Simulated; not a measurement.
## Geometry relaxation of ThIrSi (part 1 of 2)

System: ThIrSi (I4₁md, 6 atoms in the cell).
Method: DFT PBE, scalar-relativistic, plane waves, PAW, no spin polarisation.

The structure derives from a Materials Project entry. Figures and captions count atoms from 1; the log counts them from 0 in places.

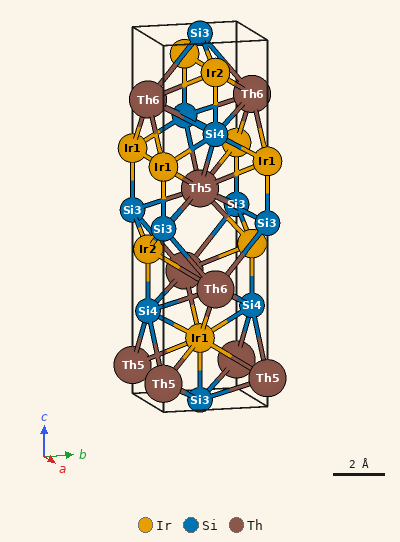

*The input geometry (ball-and-stick view of the cell 2 times as large as that of the calculation, set on its symmetry axes, seen slightly off an axis; atoms are numbered from 1 in the order of the input).*

## Key numbers

- outcome: converged
- space group (tolerance 0.01 Å): I4₁md (109)
- electrons treated: 66
- free energy: −51615.3619 eV
- Fermi energy: 14.331 eV
- gap on the k-point mesh: none (metallic)
- pressure: −9.40 GPa
- final volume: 136.58 Å³
- largest force (length of the vector) at the end: 0.008 eV/Å
- final cell: a = 7.911 Å, b = 7.911 Å, c = 7.911 Å, α = 148.26°, β = 148.26°, γ = 45.50°
- hardware: 8 threads of Arm Neoverse V2, 24 GiB of memory available, shared host
- wall time: 8.3 s (CPU time 62 s)
- peak memory: 0.66 GiB

Spin–orbit coupling is left out, which matters for Ir and Th. The cell is under a tension of 9.4 GPa at this level, so it is not at its equilibrium volume.

## The input
```yaml
crystal:
  lattice:
    - [-2.1503277502, 2.1503277502, 7.3843884328]
    - [2.1503277502, -2.1503277502, 7.3843884328]
    - [2.1503277502, 2.1503277502, -7.3843884328]
  atoms:
    - { symbol: Ir, position: [0.66905707, 0.66905707, 0.0] }
    - { symbol: Ir, position: [0.41905707, 0.91905707, 0.5] }
    - { symbol: Si, position: [0.50047687, 0.50047687, 0.0] }
    - { symbol: Si, position: [0.25047687, 0.75047687, 0.5] }
    - { symbol: Th, position: [0.07746606, 0.07746606, 0.0] }
    - { symbol: Th, position: [0.82746606, 0.32746606, 0.5] }
basis:
  ecutwfc: 420
  ecutrho_ratio: 4
kpoints:
  mp_grid: { grid: [6, 6, 6] }
hamiltonian:
  xc: pbe
scf:
  occupations: { method: gaussian, width: 0.05 }
output:
  forces: true
  stress: true
  eigenvalues: true
relax:
  f_tol: 0.04
  max_steps: 40
  cell: { stress_tol: 0.4, fix: [volume] }
```

Run as:
```bash
dft run input.yaml --threads 8 --pin off --max-ram 12288MiB --backend cpu --events-out ev --progress --plain --runs-dir out
```

## Log
```
basis.fft_grid_basis auto: the FFT boxes are laid along the combinations [[1, 0, 1], [0, 1, 1], [0, 0, 1]] of the cell's own vectors, 4.301, 4.301 and 7.986 Å long. The dense box has 30×30×54 points. Along the cell's own vectors, as sized, it would have 54×54×54, 3.24 times as many. Of the 8 symmetry operations that the crystal satisfies within crystal.symmetry.tolerance (time reversal apart; of a slab, those that keep its plane) the dense box along the cell's own vectors carries 8, and the one as laid loses 6 of those. basis.fft_grid_basis: typed keeps the cell's own vectors: state it where this run's energies or levels are differenced outside the engine with another run's, or held beside a run that keeps those vectors.
Engine: dft, aarch64-unknown-linux-gnu
Pseudopotentials: kind: paw
Pseudopotential: Ir, paw, valence charge 17, recommended cutoff 420 eV (normal), Ir.paw
Pseudopotential: Si, paw, valence charge 4, recommended cutoff 420 eV (normal), Si.paw
Pseudopotential: Th, paw, valence charge 12, recommended cutoff 420 eV (normal), Th.paw
Functional definition: PBE
  parameter kappa = 0.804
  parameter beta = 0.06672455060314922
  exchange = pbe_x(kappa = kappa, mu = beta*pi^2/3)
  correlation = pbe_c(beta = beta)
Crystal: 6 atoms, lattice volume = 136.579 Å³
Basis set: ecut = 420 eV, 2673 PW (Γ), FFT grids on a1+a3, a2+a3, a3, exchange–correlation on 60×60×108 points (8 copies of the dense FFT grid, shifted against one another)
Bands: 40, of which v1, the nominal top of the filled ones, is band 33 counted from 1 (32 counted from 0)
Symmetry: 8 space group operations
Space group: I41md (ITA 109), of the structure as read, at distance tolerance 5.1e-5 Å
k-points: 30 of 216 (time reversal used)
Non-local potential: Ir, projectors of the file, l = 0: 3, l = 1: 2, l = 2: 2, l = 3: 1
Non-local potential: Si, projectors of the file, l = 0: 2, l = 1: 2, l = 2: 2
Non-local potential: Th, projectors of the file, l = 0: 3, l = 1: 2, l = 2: 2, l = 3: 3
PAW form: soft (Blöchl's): semilocal exchange-correlation on the pseudo side does not see the compensation charge
PAW one-centre angular grid: Ir, 590 points (default); XC on 64 Gauss nodes
PAW one-centre angular grid: Si, 110 points (default); XC on 64 Gauss nodes
PAW one-centre angular grid: Th, 590 points (default); XC on 64 Gauss nodes
Initial density: superposition of atomic densities (neutral atoms: chi_scale 0, normalization atom), corrected by the library's trained network
Initial wavefunctions: pseudopotential atomic-orbital guess
Functional: x = pbe(κ = 0.804, μ = 0.2195149727645171), c = pbe(β = 0.06672455060314922)
SCF iter   1: F=—  HF=-51615.349103 eV  |F-HF|=—  |Δ(HF+E_count)|=         —  Δρ=5.52e-3  dr2=3.96e-2  ethr=1.77e-3  ⟨swp⟩=6.3  Hψ=4888  notcnv=0
preconditioner: auto → Kerker (q_TF=auto, 2.417 Å⁻¹)  [metal: Δε(μ)=0.020 eV  Ē_g=8.268 eV  σ=0.050 eV  W_gap=0.21  n_scr=32 (ndim 8)  ℏωp=21.5 eV  f_vac=0.000  D(μ)=3.43/eV (n_scr^D=24)]
SCF iter   2: F=—  HF=-51615.350079 eV  |F-HF|=—  |Δ(HF+E_count)|=   9.76e-4  Δρ=2.78e-3  dr2=7.55e-3  ethr=6.00e-5  ⟨swp⟩=3.0  Hψ=1999  notcnv=0  defer=25
SCF iter   3: F=—  HF=-51615.350440 eV  |F-HF|=—  |Δ(HF+E_count)|=   3.61e-4  Δρ=8.64e-4  dr2=1.19e-3  ethr=1.14e-5  ⟨swp⟩=2.9  Hψ=1932  notcnv=0  defer=25
SCF iter   4: F=—  HF=-51615.350395 eV  |F-HF|=—  |Δ(HF+E_count)|=   4.45e-5  Δρ=1.78e-4  dr2=6.68e-5  ethr=1.80e-6  ⟨swp⟩=2.4  Hψ=1627  notcnv=0  defer=25
SCF iter   5: F=—  HF=-51615.350376 eV  |F-HF|=—  |Δ(HF+E_count)|=   1.90e-5  Δρ=3.61e-5  dr2=2.04e-6  ethr=1.01e-7  ⟨swp⟩=2.4  Hψ=1650  notcnv=0  defer=37
SCF iter   6: F=-51615.350377 eV  HF=-51615.350377 eV  |F-HF|=3.06e-10  |Δ(HF+E_count)|=   4.52e-7  Δρ=7.93e-6  dr2=9.65e-8  ethr=1.52e-10  ⟨swp⟩=12.9  Hψ=6585  notcnv=0
SCF 1 converged in 6 iterations: F = -51615.350377 eV  dr2 = 9.65e-8
  greatest PAW one-centre occupation: 1.000 electrons in one spin orbital (limit 2), on the Ir atom at site 1 (counted from 0), in its partial waves of l = 0
relax step   1: F+E_penalty+E_count = -51615.35037675 eV  Δ(F+E_penalty+E_count) = +0.000e0 eV  max|allowed force component| = 1.113e-1 eV/Å  Δτ_max = 0.0000 Å  P = -9.786 GPa  Ω = 136.579 Å³  fix = [volume]  reactions: volume -9.786 GPa  (6 SCF iters, dr2 threshold 1.00e-7 eV, accepted)
Basis set: ecut = 420 eV, 2697 PW (Γ), FFT grids on a1+a3, a2+a3, a3, exchange–correlation on 60×60×108 points (8 copies of the dense FFT grid, shifted against one another)
Initial density: handed on by an earlier stage of this run
Initial wavefunctions: those handed on with the density
iter 1 solved again at ethr=1.30e-5 eV; its pass at ethr=3.10e-3 eV (dr2=8.59e-3 eV) is discarded
SCF iter   1: F=—  HF=-51615.362860 eV  |F-HF|=—  |Δ(HF+E_count)|=         —  Δρ=2.25e-3  dr2=8.45e-3  ethr=1.30e-5  ⟨swp⟩=1.6  Hψ=6995  notcnv=0
preconditioner: auto → Kerker (q_TF=auto, 2.417 Å⁻¹)  [metal: Δε(μ)=0.003 eV  Ē_g=8.279 eV  σ=0.050 eV  W_gap=0.04  n_scr=32 (ndim 8)  ℏωp=21.5 eV  f_vac=0.000  D(μ)=3.46/eV (n_scr^D=24)]
SCF iter   2: F=—  HF=-51615.361401 eV  |F-HF|=—  |Δ(HF+E_count)|=   1.46e-3  Δρ=1.29e-3  dr2=3.15e-3  ethr=1.28e-5  ⟨swp⟩=1.0  Hψ=1200  notcnv=0
SCF iter   3: F=—  HF=-51615.360551 eV  |F-HF|=—  |Δ(HF+E_count)|=   8.50e-4  Δρ=1.75e-4  dr2=4.99e-5  ethr=4.77e-6  ⟨swp⟩=2.0  Hψ=1776  notcnv=0
SCF iter   4: F=—  HF=-51615.360547 eV  |F-HF|=—  |Δ(HF+E_count)|=   4.16e-6  Δρ=6.23e-5  dr2=5.73e-6  ethr=7.56e-8  ⟨swp⟩=2.5  Hψ=1795  notcnv=0
iter 5 did not close the SCF: its close was put off for the readings that it lacked (scf_convergence_deferred on its scf_iter line)
SCF iter   5: F=-51615.360547 eV  HF=-51615.360547 eV  |F-HF|=5.98e-8  |Δ(HF+E_count)|=   1.29e-7  Δρ=1.22e-5  dr2=2.80e-7  ethr=8.68e-9  ⟨swp⟩=2.4  Hψ=1728  notcnv=0
SCF iter   6: F=-51615.360547 eV  HF=-51615.360547 eV  |F-HF|=2.52e-9  |Δ(HF+E_count)|=   1.29e-8  Δρ=3.45e-6  dr2=1.84e-8  ethr=4.25e-10  ⟨swp⟩=9.2  Hψ=5557  notcnv=0
SCF 2 converged in 6 iterations: F = -51615.360547 eV  dr2 = 1.84e-8
relax step   2: F+E_penalty+E_count = -51615.36054678 eV  Δ(F+E_penalty+E_count) = -1.017e-2 eV  max|allowed force component| = 5.202e-2 eV/Å  Δτ_max = 0.0270 Å  P = -9.552 GPa  Ω = 136.579 Å³  fix = [volume]  reactions: volume -9.552 GPa  (6 SCF iters, dr2 threshold 6.00e-7 eV, accepted)
iter 1 solved again at ethr=3.53e-6 eV; its pass at ethr=3.10e-3 eV (dr2=2.33e-3 eV) is discarded
SCF iter   1: F=—  HF=-51615.362485 eV  |F-HF|=—  |Δ(HF+E_count)|=         —  Δρ=1.19e-3  dr2=2.31e-3  ethr=3.53e-6  ⟨swp⟩=2.0  Hψ=7237  notcnv=0
preconditioner: auto → Kerker (q_TF=auto, 2.417 Å⁻¹)  [metal: Δε(μ)=0.035 eV  Ē_g=8.287 eV  σ=0.050 eV  W_gap=0.37  n_scr=32 (ndim 8)  ℏωp=21.5 eV  f_vac=0.000  D(μ)=3.55/eV (n_scr^D=24)]
SCF iter   2: F=—  HF=-51615.362102 eV  |F-HF|=—  |Δ(HF+E_count)|=   3.83e-4  Δρ=6.87e-4  dr2=8.52e-4  ethr=3.50e-6  ⟨swp⟩=1.0  Hψ=1200  notcnv=0
SCF iter   3: F=—  HF=-51615.361878 eV  |F-HF|=—  |Δ(HF+E_count)|=   2.24e-4  Δρ=9.90e-5  dr2=1.84e-5  ethr=1.29e-6  ⟨swp⟩=2.0  Hψ=1677  notcnv=0
SCF iter   4: F=—  HF=-51615.361884 eV  |F-HF|=—  |Δ(HF+E_count)|=   6.21e-6  Δρ=3.50e-5  dr2=1.93e-6  ethr=2.79e-8  ⟨swp⟩=2.2  Hψ=1721  notcnv=0
iter 5 did not close the SCF: its close was put off for the readings that it lacked (scf_convergence_deferred on its scf_iter line)
SCF iter   5: F=-51615.361884 eV  HF=-51615.361884 eV  |F-HF|=2.09e-8  |Δ(HF+E_count)|=   9.94e-8  Δρ=7.48e-6  dr2=1.04e-7  ethr=2.93e-9  ⟨swp⟩=2.4  Hψ=1758  notcnv=0
SCF iter   6: F=-51615.361884 eV  HF=-51615.361884 eV  |F-HF|=1.60e-10  |Δ(HF+E_count)|=   2.07e-9  Δρ=1.97e-6  dr2=5.88e-9  ethr=1.58e-10  ⟨swp⟩=8.1  Hψ=5286  notcnv=0
SCF 3 converged in 6 iterations: F = -51615.361884 eV  dr2 = 5.88e-9
relax step   3: F+E_penalty+E_count = -51615.36188421 eV  Δ(F+E_penalty+E_count) = -1.337e-3 eV  max|allowed force component| = 8.330e-3 eV/Å  Δτ_max = 0.0116 Å  P = -9.396 GPa  Ω = 136.579 Å³  energy of the carried Pulay correction = -4.138e-18 eV  fix = [volume]  reactions: volume -9.396 GPa  (6 SCF iters, dr2 threshold 1.69e-7 eV, accepted)
Initial wavefunctions: pseudopotential atomic-orbital guess (no wavefunctions were taken with the density)
iter 1 solved again at ethr=6.04e-7 eV; its pass at ethr=3.10e-3 eV (dr2=3.99e-4 eV) is discarded
SCF iter   1: F=—  HF=-51615.361857 eV  |F-HF|=—  |Δ(HF+E_count)|=         —  Δρ=4.51e-5  dr2=1.31e-7  ethr=6.04e-7  ⟨swp⟩=3.6  Hψ=7926  notcnv=0
eigensolver tolerance schedule: the retry pair's looser diagonalisation over-reported the residual by 3048.60 of it (diagonalisation noise at 1.46 of the residual, at the tolerance the schedule requests for it); recorded, not acted on — ethr = c·dr2/N_el stays at c = 1.0e-1
preconditioner: auto → Kerker (q_TF=auto, 2.417 Å⁻¹)  [metal: Δε(μ)=0.035 eV  Ē_g=8.290 eV  σ=0.050 eV  W_gap=0.37  n_scr=32 (ndim 8)  ℏωp=21.5 eV  f_vac=0.000  D(μ)=3.57/eV (n_scr^D=24)]
SCF iter   2: F=—  HF=-51615.361874 eV  |F-HF|=—  |Δ(HF+E_count)|=   1.64e-5  Δρ=2.27e-5  dr2=3.26e-8  ethr=1.98e-10  ⟨swp⟩=3.1  Hψ=2901  notcnv=0
iter 3 did not close the SCF: its close was put off for the readings that it lacked (scf_convergence_deferred on its scf_iter line)
SCF iter   3: F=-51615.361877 eV  HF=-51615.361876 eV  |F-HF|=1.25e-8  |Δ(HF+E_count)|=   2.85e-6  Δρ=1.77e-6  dr2=1.06e-9  ethr=4.94e-11  ⟨swp⟩=2.2  Hψ=1734  notcnv=0
iter 4 did not close the SCF: its close was put off for the readings that it lacked (scf_convergence_deferred on its scf_iter line)
SCF iter   4: F=-51615.361877 eV  HF=-51615.361877 eV  |F-HF|=0.00e0  |Δ(HF+E_count)|=   1.25e-8  Δρ=3.68e-7  dr2=1.89e-10  ethr=1.60e-12  ⟨swp⟩=2.1  Hψ=1882  notcnv=0
iter 5 did not close the SCF: its close was put off for the readings that it lacked (scf_convergence_deferred on its scf_iter line)
SCF iter   5: F=-51615.361877 eV  HF=-51615.361877 eV  |F-HF|=1.46e-11  |Δ(HF+E_count)|=  1.46e-11  Δρ=1.20e-7  dr2=2.43e-11  ethr=1.00e-12  ⟨swp⟩=1.0  Hψ=1200  notcnv=0
SCF iter   6: F=-51615.361877 eV  HF=-51615.361877 eV  |F-HF|=0.00e0  |Δ(HF+E_count)|=  1.46e-11  Δρ=3.51e-8  dr2=2.14e-12  ethr=1.00e-12  ⟨swp⟩=6.2  Hψ=3351  notcnv=0
SCF 4 converged in 6 iterations: F = -51615.361877 eV  dr2 = 2.14e-12
relax step   4: F+E_penalty+E_count = -51615.36187650 eV  Δ(F+E_penalty+E_count) = +7.711e-6 eV  max|allowed force component| = 8.377e-3 eV/Å  Δτ_max = 0.0000 Å  P = -9.395 GPa  Ω = 136.579 Å³  fix = [volume]  reactions: volume -9.395 GPa  stress off target by 6.49e-2 GPa on what of the cell is left free  SCF on the basis re-selected at this cell (its energy is not comparable with the rows above)  (6 SCF iters)
```

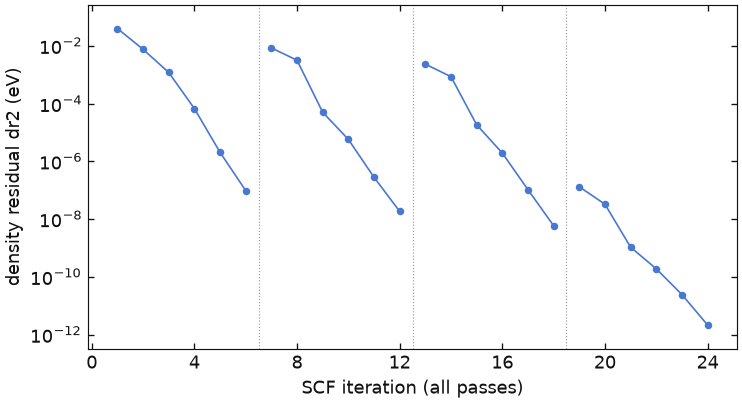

*Convergence of the self-consistent field: density residual dr2 against the SCF iteration. The dotted lines part the SCF passes of the relaxation: geometry steps, rejected trials and re-solves on a re-selected basis.*

The passes take 6, 6, 6 and 6 iterations.
